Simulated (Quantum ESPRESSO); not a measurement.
# ZnCu₂SiTe₄: crystal structure

ZnCu₂SiTe₄ in the tetragonal space group I4̄2m, with a = 6.053 Å and c = 12.032 Å. The picture shows the structure after relaxing cell and atoms with PBE in Quantum ESPRESSO.

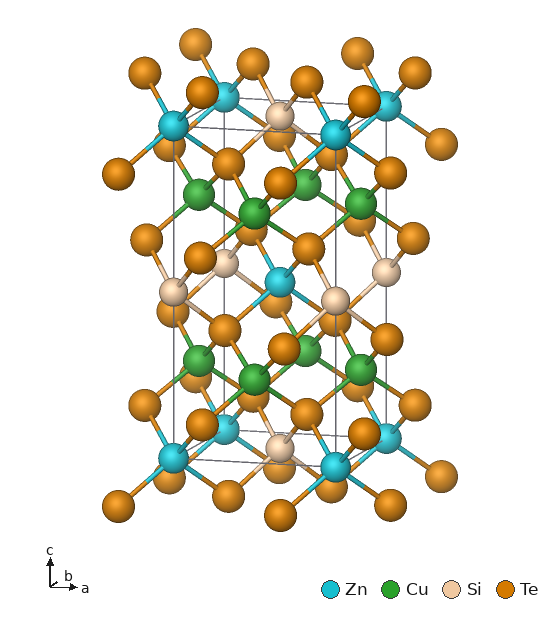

Thin lines mark the conventional cell. Atoms beyond the cell are drawn where they complete the neighbours of those inside.

Each Zn has four Te neighbours, 2.71 Å away, at the corners of a regular tetrahedron. Each Cu has four Te neighbours, 2.58 Å away, at the corners of a tetrahedron. No two ZnTe₄ tetrahedra have an atom in common. The CuTe₄ tetrahedra share corners with one another. Each Si is bound to four Te. Each Te is bound to two Cu, one Si and one Zn. Taken together, the bonds run through the whole crystal in three dimensions.

The conventional cell holds 2 formula units in 440.8 Å³, which makes a density of 5.51 g/cm³. The run says nothing on whether this crystal structure is the stable one.

The run (Quantum ESPRESSO's pw.x, cell relaxation, PBE, ZnCu2SiTe4, 8 atoms, k-mesh 6×6×6, cutoff 884.4 eV) took 25 min on 4 MPI ranks of Arm Neoverse V1, shared host.

[This study's Quantum ESPRESSO runs used version 7.5.]
